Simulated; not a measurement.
Geometry relaxation of SiNH6F

System: SiNH6F, SMILES F.[SiH3]N.
Method: RKS PBE-D4/def2-SVP.

Figures and captions count atoms from 1; the log counts them from 0 in places.

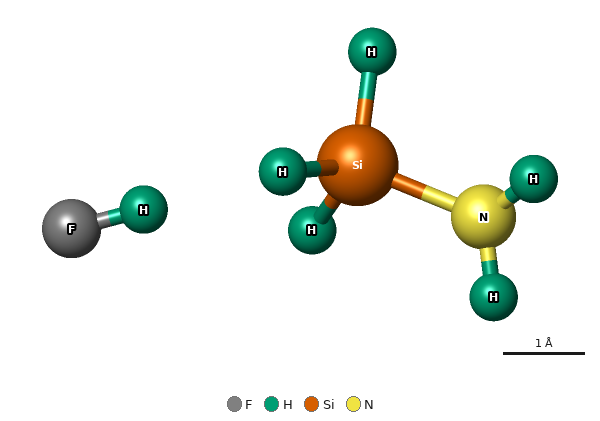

The input geometry (ball-and-stick view, seen on its broad side). Bond lengths as drawn: F–H 0.94 Å, H–N 1.01 Å, H–Si 1.46 to 1.49 Å and N–Si 1.71 Å.

Summary

- outcome: converged
- total energy: −12167.8715 eV
- mean-field energy: −12167.7618 eV
- dispersion energy: −0.1097 eV
- SCF solution under orbital rotations: stable
- largest force (length of the vector) at the end: 0.006 eV/Å
- dipole moment: 3.27 D
- hardware: 4 threads of Arm Neoverse V2, 23 GiB of memory available, shared host
- wall time: 7.5 s (CPU time 25 s)
- peak memory: 0.14 GiB

Input
```yaml
crystal:
  periodic: [false, false, false]
  atoms:
    - {symbol: F, position_ang: [-0.310800, 0.034000, -3.334500]}
    - {symbol: H, position_ang: [-0.243200, -0.168400, -2.422100]}
    - {symbol: Si, position_ang: [-0.365100, -0.011000, 0.310800]}
    - {symbol: N, position_ang: [0.622600, 0.197600, 1.696900]}
    - {symbol: H, position_ang: [-1.646800, -0.511900, 0.789300]}
    - {symbol: H, position_ang: [-0.420300, 1.303700, -0.326700]}
    - {symbol: H, position_ang: [0.153500, -0.984000, -0.689600]}
    - {symbol: H, position_ang: [1.492700, 0.697200, 1.618500]}
    - {symbol: H, position_ang: [0.717500, -0.557100, 2.357300]}
basis:
  gaussian: {orbitals: def2-SVP}
hamiltonian: {xc: pbe, dispersion: d4}
relax: {f_tol: 0.03, max_steps: 250}
```

Launch command:
```bash
dft run in.yaml --threads 4 --pin off --events-out ev --progress --plain --max-ram 9574MiB
```

What the program printed
```
Functional definition: PBE
  name "PBE"
  cite "Perdew, Burke & Ernzerhof, Phys. Rev. Lett. 77, 3865 (1996) doi:10.1103/PhysRevLett.77.3865"
  parent pbe
  parameter kappa = 0.804
  parameter beta = 0.06672455060314922
  exchange = pbe_x(kappa = kappa, mu = beta*pi^2/3)
  correlation = pbe_c(beta = beta)
864 factors; their error is unknown
mean field evaluation 1: about -12159.1375 eV, gradient 6.7e1 eV
mean field evaluation 2: about -12129.3942 eV, gradient 1.2e2 eV
mean field evaluation 4: about -12167.4744 eV, gradient 9.1e0 eV
mean field evaluation 8: about -12167.6074 eV, gradient 2.7e-1 eV
mean field evaluation 16: about -12167.5522 eV, gradient 6.9e-5 eV
mean field -12167.55215894 eV, -447.1492943780 hartree, gradient 6.9e-5 eV, S^2 0.000000; 0 other end points of the search recorded, 0 dependent functions left out
the calculation of the forces begins
reference -12167.55218909 eV, -447.1492954858 hartree; 18, 18 occupied and 58, 58 virtual orbitals, 864 factors
relax step   1: F+E_penalty+E_count = -12167.65515244 eV  Δ(F+E_penalty+E_count) = +0.000e0 eV  max|allowed force component| = 8.337e-1 eV/Å  Δτ_max = 0.0000 Å  (24 SCF iters, accepted)
these checks for a lower state are left out or cut short: starts, cluster_reference, orbital_swaps, neighbouring_geometries, increment
864 factors; their error is unknown
mean field -12167.64742250 eV, -447.1527952491 hartree, gradient 1.9e-5 eV, S^2 0.000000; 0 other end points of the search recorded, 0 dependent functions left out
[... from here on the field's lines of each further geometry are left out, up to the last ...]
relax step   2: F+E_penalty+E_count = -12167.75154379 eV  Δ(F+E_penalty+E_count) = -9.639e-2 eV  max|allowed force component| = 1.569e0 eV/Å  Δτ_max = 0.1949 Å  (32 SCF iters, accepted)
relax step   3: F+E_penalty+E_count = -12167.79683504 eV  Δ(F+E_penalty+E_count) = -4.529e-2 eV  max|allowed force component| = 8.327e-1 eV/Å  Δτ_max = 0.1965 Å  (32 SCF iters, accepted)
relax step   4: F+E_penalty+E_count = -12167.81027951 eV  Δ(F+E_penalty+E_count) = -1.344e-2 eV  max|allowed force component| = 3.529e-1 eV/Å  Δτ_max = 0.0586 Å  (27 SCF iters, accepted)
relax step   5: F+E_penalty+E_count = -12167.81991640 eV  Δ(F+E_penalty+E_count) = -9.637e-3 eV  max|allowed force component| = 1.672e-1 eV/Å  Δτ_max = 0.1259 Å  (26 SCF iters, accepted)
relax step   6: F+E_penalty+E_count = -12167.84670635 eV  Δ(F+E_penalty+E_count) = -2.679e-2 eV  max|allowed force component| = 1.027e-1 eV/Å  Δτ_max = 0.2000 Å  (26 SCF iters, accepted)
relax step   7: F+E_penalty+E_count = -12167.84019289 eV  Δ(F+E_penalty+E_count) = +6.513e-3 eV  max|allowed force component| = 9.462e-1 eV/Å  Δτ_max = 0.1961 Å  (32 SCF iters, rejected (line search))
relax step   8: F+E_penalty+E_count = -12167.85589804 eV  Δ(F+E_penalty+E_count) = -9.192e-3 eV  max|allowed force component| = 9.996e-2 eV/Å  Δτ_max = 0.0980 Å  (27 SCF iters, accepted)
relax step   9: F+E_penalty+E_count = -12167.86249017 eV  Δ(F+E_penalty+E_count) = -6.592e-3 eV  max|allowed force component| = 2.071e-1 eV/Å  Δτ_max = 0.0985 Å  (27 SCF iters, accepted)
relax step  10: F+E_penalty+E_count = -12167.86681125 eV  Δ(F+E_penalty+E_count) = -4.321e-3 eV  max|allowed force component| = 2.734e-1 eV/Å  Δτ_max = 0.1488 Å  (25 SCF iters, accepted)
relax step  11: F+E_penalty+E_count = -12167.85892487 eV  Δ(F+E_penalty+E_count) = +7.886e-3 eV  max|allowed force component| = 3.410e-1 eV/Å  Δτ_max = 0.0609 Å  (26 SCF iters, rejected (line search))
relax step  12: F+E_penalty+E_count = -12167.87068892 eV  Δ(F+E_penalty+E_count) = -3.878e-3 eV  max|allowed force component| = 9.853e-2 eV/Å  Δτ_max = 0.0304 Å  (27 SCF iters, accepted)
the calculation of the forces begins
reference -12167.76179496 eV, -447.1569983597 hartree; 18, 18 occupied and 58, 58 virtual orbitals, 864 factors
relax step  13: F+E_penalty+E_count = -12167.87148502 eV  Δ(F+E_penalty+E_count) = -7.961e-4 eV  max|allowed force component| = 4.831e-3 eV/Å  Δτ_max = 0.0263 Å  (27 SCF iters, accepted)
```

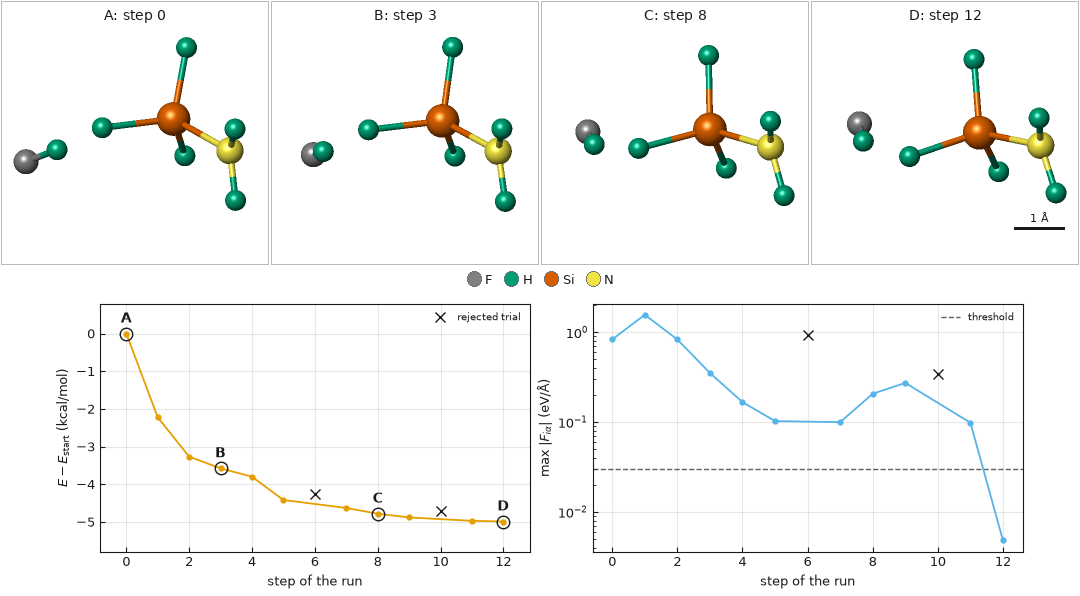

Frames of the relaxation (ball-and-stick view, seen at a tilt) above the curves, on which the letters mark them (the first geometry is step 0 here and step 1 in the log).

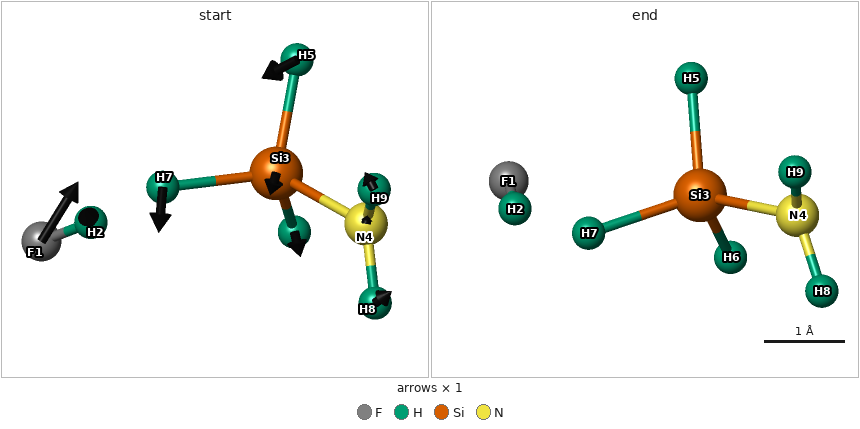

Before (left) and after (right) the relaxation, at one scale (ball-and-stick view, seen at a tilt). The black arrows give the displacements, at true length. Over 12 geometry steps the energy falls by 4.99 kcal/mol. Largest force component: 0.83 eV/Å at the start, 0.0048 eV/Å at the end. The line search rejected the trial steps at points 6, 10 (counted from 0) and went back. The atom that moves furthest after the best rigid fit is F1 (0.90 Å). By element the largest moves are F 0.90 Å, H 0.58 Å, Si 0.30 Å, N 0.11 Å. Among the contacts that change: Si3–H7 1.489 → 1.535 Å, Si3–H5 1.457 → 1.498 Å, Si3–N4 1.715 → 1.740 Å, N4–H8 1.006 → 1.023 Å. Among the angles that change: N4–Si3–H6 105.4° → 108.0°. (Atoms are counted from 1 in the order of the input.)

```
864 factors; their error is unknown
mean field -12167.76176320 eV, -447.1569971926 hartree, gradient 1.8e-5 eV, S^2 0.000000; 1 other end points of the search recorded, 0 dependent functions left out
the calculation of the forces begins
reference -12167.76179496 eV, -447.1569983597 hartree; 18, 18 occupied and 58, 58 virtual orbitals, 864 factors
Total energy: -12167.87151678 eV, -447.1610305620 hartree
Atom 0 at    -0.989587    -0.147624    -2.727290 Å, force    -0.004272    -0.000684    -0.002213 eV/Å
Atom 1 at    -0.248499    -0.517892    -2.274036 Å, force     0.000999    -0.002874    -0.001859 eV/Å
Atom 2 at    -0.164577     0.141972     0.141264 Å, force     0.004174    -0.001662     0.000191 eV/Å
Atom 3 at     0.549815     0.163284     1.727628 Å, force     0.003566     0.000743     0.001844 eV/Å
Atom 4 at    -1.533112    -0.456869     0.251839 Å, force    -0.000712     0.000192    -0.001311 eV/Å
Atom 5 at    -0.176875     1.546077    -0.379681 Å, force    -0.000219     0.000860     0.000329 eV/Å
Atom 6 at     0.591929    -0.700404    -0.895052 Å, force    -0.000031     0.004831     0.002846 eV/Å
Atom 7 at     1.432027     0.662983     1.865272 Å, force    -0.000462    -0.000712     0.000976 eV/Å
Atom 8 at     0.538979    -0.691426     2.289956 Å, force    -0.003042    -0.000693    -0.000803 eV/Å
Dipole moment:     0.470706    -0.176054     0.458706 e Å
```

Trajectory as extended XYZ (Å, eV, eV/Å), 13 frames, from step=1 to step=13
```
9
Properties=species:S:1:pos:R:3:forces:R:3 step=1 energy=-12167.65515
F    -0.3108    0.0340   -3.3345   -0.0356   0.0172   0.1269
H    -0.2432   -0.1684   -2.4221    0.0964  -0.0967  -0.0149
Si   -0.3651   -0.0110    0.3108    0.4458  -0.0130   0.2811
N     0.6226    0.1976    1.6969   -0.1814   0.1864   0.2550
H    -1.6468   -0.5119    0.7893   -0.8337  -0.2628   0.0834
H    -0.4203    1.3037   -0.3267   -0.2071   0.6240  -0.4892
H     0.1535   -0.9840   -0.6896    0.0406  -0.3226  -0.6446
H     1.4927    0.6972    1.6185    0.6283   0.3944  -0.0694
H     0.7175   -0.5571    2.3573    0.0467  -0.5269   0.4717
9
Properties=species:S:1:pos:R:3:forces:R:3 step=2 energy=-12167.75154
F    -0.3730    0.0888   -3.2292    0.4274  -0.6681   1.5692
H    -0.1116   -0.3040   -2.3741   -0.4071   0.6014  -1.4096
Si   -0.3651    0.0101    0.3080    0.0061   0.1541  -0.1088
N     0.6429    0.1913    1.7001   -0.0056  -0.0002   0.0918
H    -1.6889   -0.5067    0.7498   -0.2057  -0.0943   0.0246
H    -0.4718    1.3377   -0.3618   -0.0465   0.1701  -0.0521
H     0.1079   -0.9419   -0.7766    0.0679  -0.1297  -0.1867
H     1.5188    0.7059    1.6261    0.1541   0.0976  -0.0319
H     0.7409   -0.5811    2.3575    0.0096  -0.1310   0.1035
9
Properties=species:S:1:pos:R:3:forces:R:3 step=3 energy=-12167.79683
F    -0.4106    0.1139   -3.0379    0.4201  -0.6088   0.8327
H    -0.0350   -0.4042   -2.3123   -0.4665   0.6207  -0.8023
Si   -0.3701    0.0360    0.2691   -0.0690   0.1344  -0.1325
N     0.6416    0.1843    1.6679    0.0190  -0.0226   0.0521
H    -1.6978   -0.5049    0.7038   -0.0473  -0.0383  -0.0281
H    -0.4915    1.3818   -0.3765    0.0060   0.0226   0.0368
H     0.1066   -0.9100   -0.8337    0.0889  -0.1005   0.0455
H     1.5175    0.7060    1.6072    0.0503   0.0301  -0.0214
H     0.7394   -0.6026    2.3123   -0.0015  -0.0377   0.0173
9
Properties=species:S:1:pos:R:3:forces:R:3 step=4 energy=-12167.81028
F    -0.4452    0.1253   -2.9921    0.2165  -0.3186   0.3529
H    -0.0341   -0.4094   -2.3172   -0.2724   0.3353  -0.3517
Si   -0.3610    0.0355    0.2558   -0.0399   0.1077  -0.0970
N     0.6351    0.1866    1.6642    0.0112  -0.0035   0.0753
H    -1.6888   -0.5042    0.6826   -0.0986  -0.0490  -0.0276
H    -0.4737    1.3803   -0.3869    0.0023   0.0493   0.0023
H     0.1307   -0.9207   -0.8278    0.0938  -0.1040   0.0199
H     1.5123    0.7050    1.6107    0.0841   0.0515  -0.0202
H     0.7248   -0.5984    2.3106    0.0031  -0.0687   0.0460
9
Properties=species:S:1:pos:R:3:forces:R:3 step=5 energy=-12167.81992
F    -0.5309    0.0999   -2.9562   -0.1571   0.1162  -0.1562
H    -0.1159   -0.3486   -2.2434    0.1496  -0.1672   0.1274
Si   -0.3175    0.0329    0.2154   -0.0189   0.0132   0.1542
N     0.6186    0.1895    1.6648    0.0021   0.0381   0.0543
H    -1.6561   -0.5096    0.5968   -0.1325  -0.0423  -0.0526
H    -0.4077    1.3776   -0.4229    0.0139   0.0719  -0.0790
H     0.2295   -0.9522   -0.8146    0.0437   0.0044  -0.0956
H     1.4993    0.7039    1.6440    0.0971   0.0593  -0.0125
H     0.6808   -0.5934    2.3160    0.0021  -0.0935   0.0603
9
Properties=species:S:1:pos:R:3:forces:R:3 step=6 energy=-12167.84671
F    -0.7046    0.0169   -2.9020    0.0198  -0.0646   0.0939
H    -0.1562   -0.4335   -2.2756   -0.0486   0.0488  -0.0870
Si   -0.2682    0.0803    0.2018   -0.0310  -0.1027  -0.0044
N     0.6019    0.1781    1.7036   -0.0076   0.0016   0.0342
H    -1.6343   -0.4953    0.4628    0.0770   0.0494  -0.0239
H    -0.3302    1.4463   -0.4041    0.0231   0.0235   0.0138
H     0.3596   -0.8547   -0.8424    0.0136   0.0387   0.0230
H     1.4790    0.7049    1.7424   -0.0426  -0.0261  -0.0171
H     0.6530   -0.6428    2.3134   -0.0039   0.0314  -0.0325
9
Properties=species:S:1:pos:R:3:forces:R:3 step=7 energy=-12167.84019 accepted=F
F    -0.8725   -0.0549   -2.8308    0.9254  -0.4729   0.6631
H    -0.1394   -0.4315   -2.3182   -0.9462   0.4519  -0.5875
Si   -0.2309    0.1005    0.1822   -0.0067  -0.2142   0.0396
N     0.5831    0.1736    1.7227   -0.0122   0.0247  -0.0211
H    -1.6122   -0.4771    0.3748    0.1678   0.0829  -0.0091
H    -0.2590    1.4758   -0.4025    0.0173   0.0422   0.0021
H     0.4543   -0.8218   -0.8431   -0.0291   0.0936  -0.0068
H     1.4621    0.6973    1.7992   -0.1154  -0.0732  -0.0257
H     0.6147   -0.6617    2.3156   -0.0010   0.0651  -0.0544
9
Properties=species:S:1:pos:R:3:forces:R:3 step=8 energy=-12167.85590
F    -0.7850   -0.0172   -2.8575    0.0332  -0.0642   0.0869
H    -0.1781   -0.4542   -2.2769   -0.0599   0.0498  -0.0790
Si   -0.2414    0.0930    0.1849   -0.0195  -0.1000   0.0227
N     0.5883    0.1748    1.7122   -0.0147   0.0029   0.0075
H    -1.6131   -0.4863    0.4037    0.0859   0.0452  -0.0210
H    -0.2862    1.4682   -0.4000    0.0199   0.0307   0.0010
H     0.4229   -0.8241   -0.8534    0.0041   0.0400   0.0231
H     1.4642    0.7015    1.7774   -0.0476  -0.0310  -0.0171
H     0.6285   -0.6557    2.3094   -0.0014   0.0264  -0.0241
9
Properties=species:S:1:pos:R:3:forces:R:3 step=9 energy=-12167.86249
F    -0.8652   -0.0546   -2.8143    0.1905  -0.1340   0.1853
H    -0.1893   -0.4601   -2.2832   -0.2071   0.1157  -0.1654
Si   -0.2170    0.1027    0.1693    0.0011  -0.0879   0.0689
N     0.5748    0.1723    1.7190   -0.0208   0.0141  -0.0285
H    -1.5922   -0.4762    0.3536    0.0730   0.0317  -0.0198
H    -0.2438    1.4854   -0.3970    0.0139   0.0398  -0.0181
H     0.4789   -0.8004   -0.8605   -0.0072   0.0426   0.0011
H     1.4507    0.6958    1.8062   -0.0429  -0.0291  -0.0151
H     0.6033   -0.6648    2.3068   -0.0005   0.0071  -0.0084
9
Properties=species:S:1:pos:R:3:forces:R:3 step=10 energy=-12167.86681
F    -0.9678   -0.0992   -2.7161    0.2577  -0.1549   0.1333
H    -0.2270   -0.5039   -2.2766   -0.2734   0.1472  -0.1451
Si   -0.1778    0.1266    0.1397   -0.0026  -0.1343   0.1451
N     0.5548    0.1660    1.7254    0.0050   0.0443  -0.1116
H    -1.5583   -0.4638    0.2602    0.1326   0.0554   0.0076
H    -0.1844    1.5221   -0.3971    0.0158   0.0296  -0.0069
H     0.5667   -0.7498   -0.8841   -0.0220   0.0595   0.0336
H     1.4294    0.6873    1.8539   -0.1133  -0.0771  -0.0283
H     0.5643   -0.6852    2.2946    0.0002   0.0303  -0.0276
9
Properties=species:S:1:pos:R:3:forces:R:3 step=11 energy=-12167.85893 accepted=F
F    -0.9708   -0.1096   -2.7021    0.1877  -0.1138   0.0856
H    -0.2297   -0.5039   -2.2584   -0.2037   0.1057  -0.1182
Si   -0.1634    0.1261    0.1537   -0.3410  -0.0155  -0.2661
N     0.5303    0.1757    1.7423   -0.1393  -0.0600  -0.0687
H    -1.5405   -0.4577    0.2427    0.0115  -0.0260   0.0336
H    -0.1873    1.5203   -0.3875    0.0560   0.0424   0.0151
H     0.5825   -0.7267   -0.8811    0.0659  -0.0119   0.0447
H     1.4214    0.6615    1.7994    0.3313   0.1367   0.2016
H     0.5575   -0.6856    2.2911    0.0316  -0.0577   0.0723
9
Properties=species:S:1:pos:R:3:forces:R:3 step=12 energy=-12167.87069
F    -0.9765   -0.1251   -2.7242    0.0884  -0.0549   0.0471
H    -0.2384   -0.5106   -2.2732   -0.0985   0.0496  -0.0567
Si   -0.1719    0.1338    0.1417    0.0055  -0.0374   0.0446
N     0.5511    0.1647    1.7265    0.0075   0.0121  -0.0314
H    -1.5446   -0.4602    0.2568    0.0364   0.0152   0.0045
H    -0.1806    1.5340   -0.3869    0.0041   0.0134  -0.0018
H     0.5782   -0.7222   -0.8898   -0.0012   0.0169   0.0121
H     1.4300    0.6741    1.8572   -0.0364  -0.0219  -0.0087
H     0.5528   -0.6884    2.2918   -0.0058   0.0069  -0.0097
9
Properties=species:S:1:pos:R:3:forces:R:3 step=13 energy=-12167.87148
F    -0.9896   -0.1476   -2.7273   -0.0043  -0.0007  -0.0022
H    -0.2485   -0.5179   -2.2740    0.0010  -0.0029  -0.0019
Si   -0.1646    0.1420    0.1413    0.0042  -0.0017   0.0002
N     0.5498    0.1633    1.7276    0.0036   0.0007   0.0018
H    -1.5331   -0.4569    0.2518   -0.0007   0.0002  -0.0013
H    -0.1769    1.5461   -0.3797   -0.0002   0.0009   0.0003
H     0.5919   -0.7004   -0.8951    0.0000   0.0048   0.0028
H     1.4320    0.6630    1.8653   -0.0005  -0.0007   0.0010
H     0.5390   -0.6914    2.2900   -0.0030  -0.0007  -0.0008
```

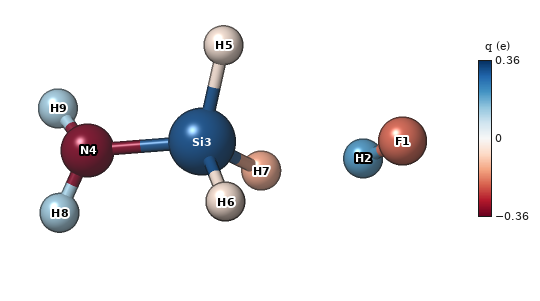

Mulliken charges, as the colour of each atom (ball-and-stick view, seen at a tilt; atoms are numbered from 1 in the order of the input; Mulliken charges depend strongly on the basis). By element: F −0.21, H −0.16 to +0.22, Si +0.32 and N −0.34 e.
